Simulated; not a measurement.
# Charge state −1 of Se_S in ZnS (F-43m), part 2 of 2

Wanted: the geometry of Se_S at charge −1 in ZnS (F-43m), and the states that it brings. We take a cell of 54 host atoms with 1 S taken out and 1 Se put in.

Plane-wave PAW DFT, r2SCAN; relaxation and single points of a defect supercell at fixed charge in a uniform background.

So far: Starting point; Relaxation, r2SCAN.

## 2. Relaxation, r2SCAN (continued)

Level of this step: plane-wave PAW DFT, r2SCAN; relaxation of all atoms of a defect supercell at fixed charge in a uniform background; PAW set soft_1.

Relaxation path:

| step | energy less that of the first step (eV) | largest force component (eV/Å) |
| --- | --- | --- |
| 1 | 0.0000 | 0.8006 |
| 2 | -0.5529 | 0.3582 |
| 3 | -0.7401 | 0.0507 |
| 4 | -0.7414 | 0.0310 |
| 5 | -0.7423 | 0.0354 |
| 6 | -0.7430 | 0.0038 |
| 7 | -0.7430 | 0.0038 |

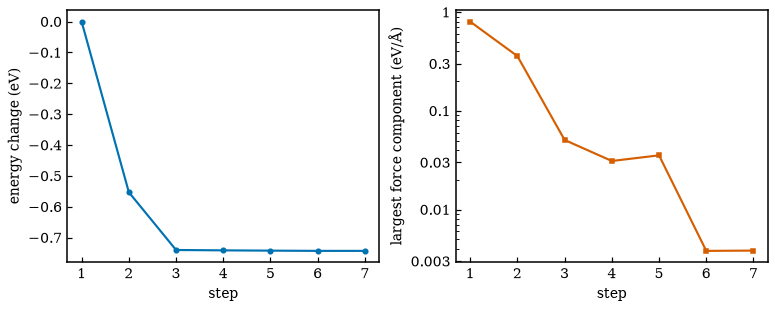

Energy and largest force along the relaxation.

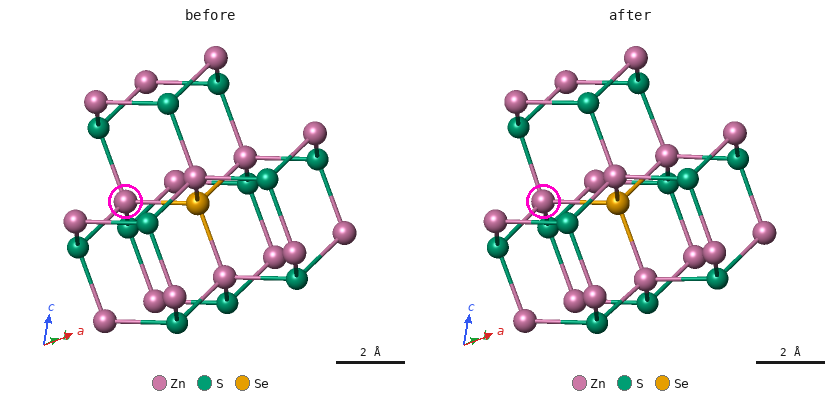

Before and after: the atoms that start within 5 Å of the centre. Zn17, which moves most, is ringed if it is among them.

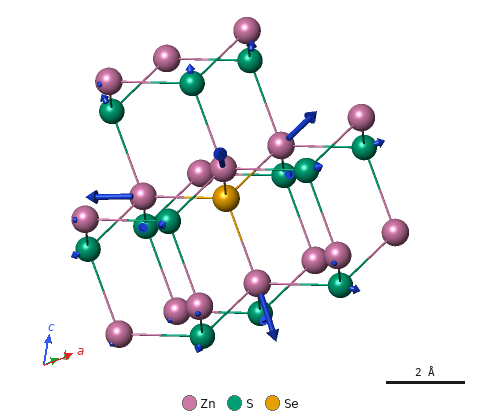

Displacements in the relaxation from the typed sites near the centre, exaggerated, the mean shift taken out; the longest in the cell stands for 0.09 Å.

The atoms that moved most (Å, from the sites as typed, ahead of the random displacement, the mean shift of all atoms taken out):

| atom | dx | dy | dz | length |
| --- | --- | --- | --- | --- |
| Zn17 | 0.045 | -0.052 | -0.051 | 0.086 |
| Zn33 | -0.051 | -0.051 | 0.046 | 0.086 |
| Zn29 | -0.051 | 0.046 | -0.051 | 0.085 |
| Zn35 | 0.047 | 0.047 | 0.047 | 0.081 |
| S28 | -0.001 | 0.014 | 0.014 | 0.020 |
| S16 | 0.014 | -0.001 | 0.014 | 0.020 |
| S12 | 0.014 | 0.014 | -0.001 | 0.019 |
| S52 | 0.014 | -0.010 | 0.006 | 0.018 |

The largest force component ends at 0.0038 eV/Å, within the tolerance of 0.02 eV/Å. The energy fell by 0.74 eV, counted from the randomly displaced start.

Neighbours of Se10 at the end:

| atom | distance (Å) |
| --- | --- |
| Zn35 | 2.412 |
| Zn29 | 2.421 |
| Zn17 | 2.421 |
| Zn33 | 2.421 |
| S6 | 3.828 |
| S14 | 3.828 |
| S48 | 3.828 |
| S52 | 3.828 |
| S16 | 3.828 |
| S22 | 3.828 |
| S12 | 3.828 |
| S26 | 3.828 |
| S28 | 3.829 |
| S4 | 3.829 |
| S8 | 3.829 |
| S46 | 3.829 |

## 3. Single point on the relaxed structure

Defect states can disperse in a cell of this size, so the energy is taken again at a 2×2×2 shifted mesh, on the relaxed structure. This run also reports how far each state near the gap is spread, and the spin density at the nuclei.

The sampling is now a 2×2×2 shifted mesh.

The input, qm1_M1.point/input.yaml:

```yaml
crystal:
  checkpoint: "../qm1_M1.relax.run"
  host: checkpoint
total_charge: -1
basis:
  ecutwfc: 500
  xc_grid: 2
hamiltonian:
  xc: r2scan
  pseudopotentials: { kind: paw, paw: { folder: soft_1 } }
kpoints:
  mp_grid: { grid: [2, 2, 2], shift: [0.5, 0.5, 0.5] }
magnetization:
  spin_polarized: true
  initial_magnetization: 1
  spin_locking: { lock_magnetization: hard }
scf:
  occupations: { method: fermi_dirac, width: 0.01 }
  max_iter: 100
output:
  forces: true
  eigenvalues: true
  charged_corrections:
    epsilon: 6.09
    static_epsilon: 9.21
    defect_position: [0.25, 0.583333, 0.583333]
  eigenstates: { localisation: true }
  populations: true
  efg: {}
  band_densities: [{ bands: [v1, v1] }, { bands: [c1, c1] }]
  write_density: true
  write_potential: true
  volumetric_format: npy
checkpoint:
  read: "../qm1_M1.relax.run"
  write: "../qm1_M1.point.run"
  compress: false
  write_wavefunctions: false
  write_every: 100000
```

Run with:

```
> dft run input.yaml --threads 4 --pin off --max-ram 15073MiB --backend cpu --events-out ev --progress --plain --runs-dir out
```

Numbers of over 12 decimals in the logs are rounded to 6 here.

Log:

```text
[...]
crystal.checkpoint: the structure is that of <dir>, a `relax` run, at its step 7: its result, under r2scan at a charge of -1 e; 54 atoms read, 0 with a starting moment; crystal.structure_sha256 for this input is
[...]
Crystal: 54 atoms, lattice volume = 1057.178 Å³
Basis set: ecut = 500 eV, 26813 PW (Γ), exchange–correlation on 180×180×180 points (8 copies of the dense FFT grid, shifted against one another)
Bands: 303, of which v1, the nominal top of the filled ones, is band 249 counted from 1 (248 counted from 0)
Symmetry: 1 space group operations
[...]
k-points: 4 of 8 (time reversal used)
[...]
Stability of the state it starts from, as read at its close in the collinear treatment: not read, because the mixer in use, unlike msr1, does not test its closes by its own steps (another_mixer); its run was given moments
Starting moments: Σ|m| = 1 μB on 54 of 54 sites; this step starts from the density that it was given
[...]
SCF iter  12: F=-118865.831922 eV  HF=-118865.831922 eV  |F-HF|=7.09e-9  |Δ(HF+E_count)|=   1.59e-8  Δρ=6.42e-7 (↑6.42e-7 ↓6.40e-7)  dr2=9.11e-9  dr2_τ=6.37e-11  dr2_m=1.30e-10  M=1.000 μB ∫|m|=1.015 μB  ethr=4.12e-12  ⟨swp⟩=7.5  Hψ=14178  notcnv=0
SCF 1 converged in 12 iterations: F = -118865.831922 eV  dr2 = 9.11e-9
[...]
this state was not tested for a lower state beside it, because the mixer in use, unlike msr1, does not test its closes by its own steps (another_mixer; see scf.mixing.algorithm and scf.lower_state_search)
SCF converged after 12 iterations
Magnetization: 1.0000 μB (249.0000 up, 248.0000 down)
Absolute magnetization: 1.0268 μB (∫|ρ↑−ρ↓|, with the PAW one-centre terms)
[...]
Per-site moments (μB) at R_I (Å): [(0.0072831, 0.959767), (0.00888861, 0.959211), (0.0069943, 0.958932), [... 51 left out ...]
Free energy (F): -118865.831922 eV
[...]
Internal energy: -118865.825018 eV  (E = F + TS)
E sigma→0 (E₀):  -118865.828470 eV
Entropy (-TS):   -0.006904 eV (-0.128 meV/atom)
Fermi energy:    9.181347 (↑ 9.541098, ↓ 7.234632) eV
[...]
--- Forces (eV/Å), atoms counted from 1 ---
  atom   1  Zn     0.02290705     0.04787097     0.04847111
  atom   2  S     -0.04804705    -0.02778698    -0.02768393
  [... 1 atom left out ...]
  atom   4  S     -0.02415289    -0.03738238    -0.02490910
  [... 3 atoms left out ...]
  atom   8  S     -0.02450390    -0.02385659    -0.03695733
  [... 1 atom left out ...]
  atom  10  Se    -0.03369355    -0.03345482    -0.03269203
  [... 6 atoms left out ...]
  atom  17  Zn     0.05561904     0.01593334     0.01582918
  [... 4 atoms left out ...]
  atom  22  S     -0.02683681    -0.04347535    -0.03252885
  [... 3 atoms left out ...]
  atom  26  S     -0.02609070    -0.03357069    -0.04442265
  [... 1 atom left out ...]
  atom  28  S     -0.04458144    -0.04559887    -0.04642340
  atom  29  Zn     0.01616954     0.05323612     0.01501406
  [... 3 atoms left out ...]
  atom  33  Zn     0.01568983     0.01566250     0.05341165
  [... 1 atom left out ...]
  atom  35  Zn     0.04927381     0.04903578     0.04915074
  [... 19 atoms left out ...]
  max |Σ_I F_I| component: 4.63e-4 eV/Å
--- PAW observables at the nuclei: V_zz in 10²¹ V/m², potentials from the cell's mean, atoms counted from 1 ---
  [... 6 lines on atoms farther from the defect left out ...]
  atom   4  S  V_zz =    -0.533390   η = 0.7744   by run symmetry: allowed
            electrostatic potential = -1632.831053 V   contact ρ = 19866.213451 e/Å³   contact ρ_s (e/Å³): all electrons +0.711038, valence +0.697440
  [... 6 lines on atoms farther from the defect left out ...]
  atom   8  S  V_zz =    -0.535132   η = 0.7743   by run symmetry: allowed
[...]
atom  10  Se V_zz =    +0.193457   η = 0.0559   by run symmetry: allowed
[...]
atom  17  Zn V_zz =    +0.725191   η = 0.5668   by run symmetry: allowed
[...]
atom  22  S  V_zz =    -0.664275   η = 0.4983   by run symmetry: allowed
[...]
atom  26  S  V_zz =    -0.666106   η = 0.4979   by run symmetry: allowed
[...]
atom  28  S  V_zz =    -0.548565   η = 0.7435   by run symmetry: allowed
[...]
atom  29  Zn V_zz =    +0.724132   η = 0.5427   by run symmetry: allowed
[...]
atom  33  Zn V_zz =    +0.724525   η = 0.5441   by run symmetry: allowed
[...]
atom  35  Zn V_zz =    +0.474251   η = 0.0043   by run symmetry: allowed
[...]
--- Charged-cell corrections in eV (Makov–Payne, q = -1.000 e, ε = 6.090 of the electrons, 9.210 with the ions) ---
[...]
E_corr1          = +0.335193  (monopole, q²α_M/2εL)
  F Makov-Payne    = n/a  (the rows are of the electrons' constant alone; dft place-levels tells what screens the charge)
[...]
--- Band table (eV; the first three rows and the last of 8) ---
[...]
[... further k-points left out ...]
--- Löwdin populations: 54 sites ---
  site symbol       q [e]    m [muB]
     0     Zn     10.6912     0.0164
     1      S      7.1424     0.0077
  [... 1 atom left out ...]
     3      S      7.1411     0.0066
  [... 3 atoms left out ...]
     7      S      7.1411     0.0066
  [... 1 atom left out ...]
     9     Se     17.1443     0.0047
  [... 6 atoms left out ...]
    16     Zn     10.6905     0.0121
  [... 4 atoms left out ...]
    21      S      7.1418     0.0068
  [... 3 atoms left out ...]
    25      S      7.1418     0.0068
  [... 1 atom left out ...]
    27      S      7.1418     0.0076
    28     Zn     10.6904     0.0120
  [... 3 atoms left out ...]
    32     Zn     10.6905     0.0120
  [... 1 atom left out ...]
    34     Zn     10.6942     0.0165
  [... 19 atoms left out ...]
  spilling = 0.011145 (of n_electrons = 497.000000)
--- Band densities, each state counted as filled ---
  window                                       electrons  max residual (eV)  cut levels
  bands: [v1, v1]                    1.000000 + 1.000000             2.6e-4           0
  bands: [c1, c1]                    1.000000 + 1.000000             4.1e-4           0
```

Wall time 8.2 min (4 threads of Arm Neoverse V1, shared host); peak memory 8.3 GiB; 32 min of CPU time.

The column dr2 measures how far the density is from self-consistency, as an energy; F and HF (Harris–Foulkes) agree once it is small.

Under r2SCAN at a 2×2×2 shifted mesh the largest force component on this structure is 0.06 eV/Å.

States next to the filling edge at the first k-point, on the run's own zero (eigenstates.tsv). The participation number counts the atoms that a state is spread over, of 54; bands count from 0.

| spin | band | energy (eV) | occupation | participation | largest share on | share |
| --- | --- | --- | --- | --- | --- | --- |
| down | 242 | 5.009 | 1.00 | 33.9 | Se10 | 0.07 |
| down | 243 | 5.141 | 1.00 | 34.3 | Se10 | 0.09 |
| down | 244 | 5.218 | 1.00 | 37.5 | Se10 | 0.07 |
| down | 245 | 5.218 | 1.00 | 37.5 | Se10 | 0.07 |
| down | 246 | 5.636 | 1.00 | 38.5 | Se10 | 0.06 |
| down | 247 | 5.636 | 1.00 | 38.5 | Se10 | 0.06 |
| down | 248 | 8.826 | 0.00 | 53.1 | Zn37 | 0.02 |
| down | 249 | 9.549 | 0.00 | 52.6 | Zn11 | 0.02 |
| down | 250 | 9.711 | 0.00 | 51.5 | Zn3 | 0.03 |
| down | 251 | 9.860 | 0.00 | 51.0 | Zn35 | 0.03 |
| down | 252 | 9.883 | 0.00 | 50.7 | Zn39 | 0.03 |
| up | 244 | 5.210 | 1.00 | 37.6 | Se10 | 0.07 |
| up | 245 | 5.210 | 1.00 | 37.6 | Se10 | 0.07 |
| up | 246 | 5.629 | 1.00 | 38.5 | Se10 | 0.06 |
| up | 247 | 5.629 | 1.00 | 38.5 | Se10 | 0.06 |
| up | 248 | 8.775 | 1.00 | 53.1 | Zn1 | 0.02 |
| up | 249 | 9.495 | 0.99 | 52.3 | Zn35 | 0.02 |
| up | 250 | 9.654 | 0.00 | 51.0 | Zn3 | 0.03 |
| up | 251 | 9.821 | 0.00 | 50.8 | Zn35 | 0.03 |
| up | 252 | 9.845 | 0.00 | 50.6 | Zn39 | 0.03 |
| up | 253 | 9.845 | 0.00 | 50.7 | Zn43 | 0.03 |
| up | 254 | 9.913 | 0.00 | 44.2 | Zn3 | 0.04 |

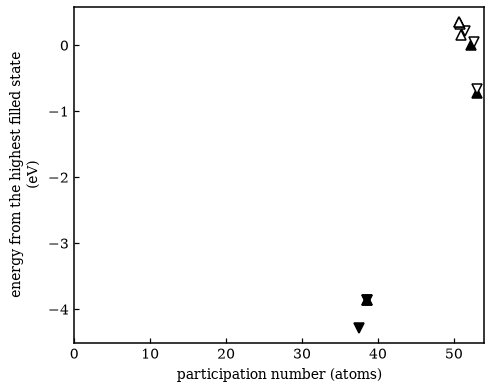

States next to the filling edge at the first k-point: energy against spread. Filled marks are occupied, open marks empty; triangles up and down are the spins.

Löwdin populations of the atoms near the centre, and their excess over far atoms of the same element, which can also hold differences between inequivalent host sites (the log counts sites from 0):

| atom | distance from the centre (Å) | electrons | excess |
| --- | --- | --- | --- |
| Se10 | 0.01 | 17.144 | - |
| Zn35 | 2.41 | 10.694 | 0.005 |
| Zn33 | 2.42 | 10.690 | 0.001 |
| Zn29 | 2.42 | 10.690 | 0.001 |
| Zn17 | 2.43 | 10.691 | 0.001 |
| S26 | 3.82 | 7.142 | 0.000 |
| S22 | 3.82 | 7.142 | 0.000 |
| S8 | 3.83 | 7.141 | -0.001 |

The atoms' spheres hold 0.38 of the 1 μB, none over 0.01 μB.

Isotropic hyperfine couplings from the contact spin densities (Fermi contact term with core polarisation, no dipolar part), the largest:

| atom | isotope | distance from the centre (Å) | contact spin density (e/Å³) | A (MHz) |
| --- | --- | --- | --- | --- |
| Se10 | 77Se | 0.01 | 0.703 | 89.3 |
| Zn43 | 67Zn | 7.00 | 1.08 | 44.7 |
| Zn39 | 67Zn | 7.00 | 1.08 | 44.7 |
| Zn1 | 67Zn | 7.00 | 1.08 | 44.6 |
| Zn45 | 67Zn | 4.47 | 1.02 | 42.3 |
| Zn7 | 67Zn | 4.48 | 1.02 | 42.3 |
| Zn3 | 67Zn | 4.48 | 1.02 | 42.3 |
| S30 | 33S | 6.60 | 0.823 | 41.9 |
| S34 | 33S | 6.60 | 0.822 | 41.9 |
| S18 | 33S | 6.60 | 0.822 | 41.9 |

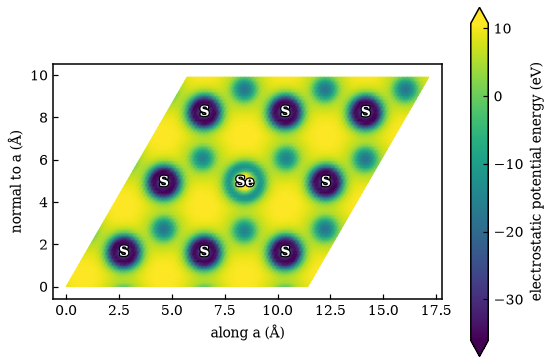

Electrostatic potential energy in the ac plane at fractional y = 0.583, through the centre, with atoms of S and Se within 0.45 Å of it. With pseudopotentials it is smooth inside the atoms' cores, unlike the true potential.

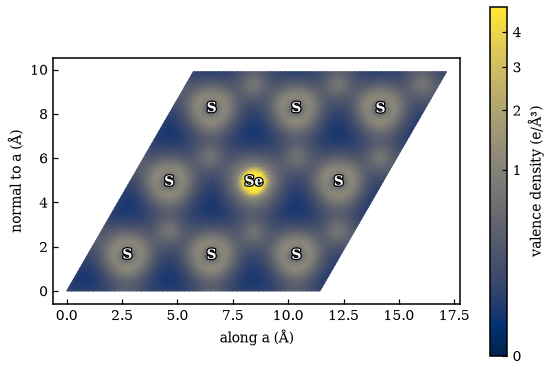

Valence density in the ac plane at fractional y = 0.583, through the centre, with atoms of S and Se within 0.45 Å of it. It is the smooth field of the valence electrons, not physical close to the nuclei. The colour scale is stretched toward low values.

From the caveats of place-levels on the r2SCAN run of this state at a 2×2×2 shifted mesh, each cut to its opening words:

- charge −1 (1 μB): it parts from the run at its places by a charge that spreads by about 4.2 Å along one vector (1.6 Å or more is wide), by its potential at epsilon 6.09, taken [...]
- charge −1 (1 μB): a band-filling correction moves a carrier to the host's band edge, which changes its energy by -1.120 eV
- charge −1 (1 μB): its moments are held at its close (magnetization.spin_locking), by a field of 0.358 eV a Bohr magneton, and its energy and levels are of the state that this [...]
- charge −1 (1 μB): flagged: stability check not made

## 4. What came out

```
charge                                                                 : −1
total moment                                                           : 1.00 μB, locked in the input
energy gained in the first finished relaxation of this state as set up : 0.74 eV, from the randomly displaced start
largest displacement from the ideal sites                              : 0.09 Å
neighbours of Se10                                                     : Zn 2.41, Zn 2.42, Zn 2.42, Zn 2.42, S 3.83, S 3.83, S 3.83, S 3.83, S 3.83, S 3.83, S 3.83, S 3.83, S 3.83, S 3.83 Å
move of Se10 off its site                                              : 0.00 Å
states at the filling edge                                             : filled in part
```

What this shows: At charge −1 the cell relaxes by 0.74 eV from its start (a figure that depends in part on that start) in its first finished relaxation; after the last one (r2SCAN) atoms stand up to 0.09 Å from the ideal sites. place-levels (r2SCAN) holds charge −1 at 1 μB, and puts (0/−1) at 2.70 eV (with band filling) above the valence top, with a gap of 2.70 eV. The energy fell by 0.743 eV from the randomly displaced start; against the sites as typed, Zn17 ends farthest off, by 0.09 Å, once the mean shift is taken out. Against a neutral run at the same places, place-levels reads the difference in charge as wide (4.17 Å where it is widest against the cell, wide from 1.62 Å); the carrier so read can be that of either run. Under r2SCAN at a 2×2×2 shifted mesh, some levels at the filling edge are filled in part, under a smearing of 0.01 eV. Under r2SCAN at a 2×2×2 shifted mesh, the place-levels run that reads this state adds a band-filling term of -1.12 eV, which it does where it finds carriers beyond a band edge of the host. Under r2SCAN the spin or a carrier reads as spread out; as far as it is, those hyperfine couplings shrink as the cell grows and aren't those of a centre alone. What this leaves open: r2SCAN makes the gap too small and tends to spread out bound carriers.

[Logs are printed without paths, hosts, clocks, repeated set-up lines and the standing remarks that a program may print on its own settings, such as how far it seeks lower states.]

[Hosts, paths, dates, database ids (printed as entryN), source tags and the programs' standing remarks are cut or masked in the printed files.]

[A defect's name tells the site on which it was built; relaxed atoms can leave that site.]

[For some hosts the program warned that the k-mesh of the response run may be too coarse for force constants and the static dielectric constant; such warnings are not shown here.]
